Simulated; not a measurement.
# NaScSe2 (R-3m): refractive index against wavelength

The refractive index of NaScSe2 (R-3m) along x below the direct gap (1.93 eV on the mesh) is read from one computed spectrum, n = √(Re ε). x, y and z are the Cartesian axes of the input cell.

Cell: a, b, c = 7.264, 7.264, 7.264 Å (primitive vectors), 4 atoms.

Method: PBE, independent particles, k-mesh 10×10×10 with interpolation inside its cells, Gaussian parameter 0.15 eV.

Launch of the response step: `dft run input.yaml --threads 4 --pin off --max-ram 8192MiB --backend cpu --events-out ev --progress --plain --runs-dir out`. The run took 45 s, on 4 threads of Arm Neoverse V2, on a shared host.

```
wavelength (nm)  photon energy E (eV)       n
           3000                 0.413  2.9499
           2000                 0.620  2.9744
           1550                 0.800       ?
           1310                 0.946  3.0390
           1064                 1.165  3.1067
```

In the single-oscillator model n² − 1 = E₀E_d/(E₀² − E²), so 1/(n² − 1) = E₀/E_d − E²/(E₀E_d) is linear in E².

Working, on the rows shown:

| x = E² (eV²) | y = 1/(n² − 1) |
| --- | --- |
| 0.170801 | 0.129838 |
| 0.384302 | 0.127436 |
| 0.895757 | 0.121425 |
| 1.35784 | 0.115586 |

Means: x̄ = 0.70218, ȳ = 0.12357. Σ(x − x̄)(y − ȳ) = -0.01021, Σ(x − x̄)² = 0.8508. Slope = -0.01021 / 0.8508 = -0.012; intercept = ȳ − slope · x̄ = 0.132. Turned back into n, the line misses the rows shown by at most 0.002.

Problem. Predict the last column of the withheld row from the fit.

Solution. At x = 0.63984 the line gives y = 0.12432, that is 3.0073. The run gave 3.0055, so the interpolation is off by 0.0018, 1.1 % of the range in the table.

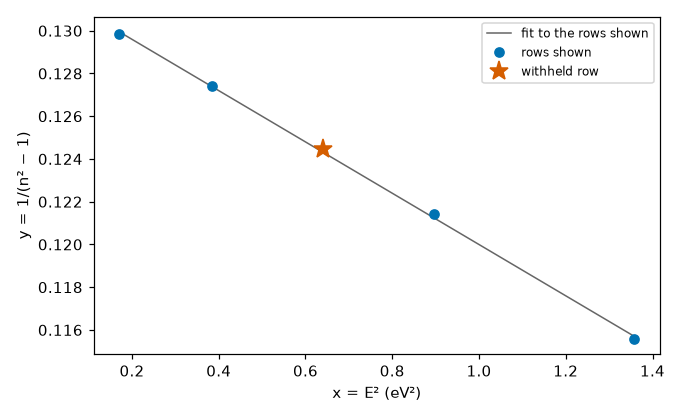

Refitted with all rows, the slope is -0.01201 and the intercept 0.13204. These give E₀ = √(intercept/−slope) = 3.32 eV and E_d = E₀/intercept = 25.1 eV; E₀ is 1.7 times the direct gap. The electronic limit at long wavelengths, without lattice vibrations, is n = √(1 + 1/intercept) = 2.928. Excitons are left out and so are local fields; PBE gaps are as a rule too small. Spin-orbit coupling is left out.

[Logs are printed without paths, hosts, clocks, repeated set-up lines and the standing remarks that a program may print on its own settings, such as how far it seeks lower states.]
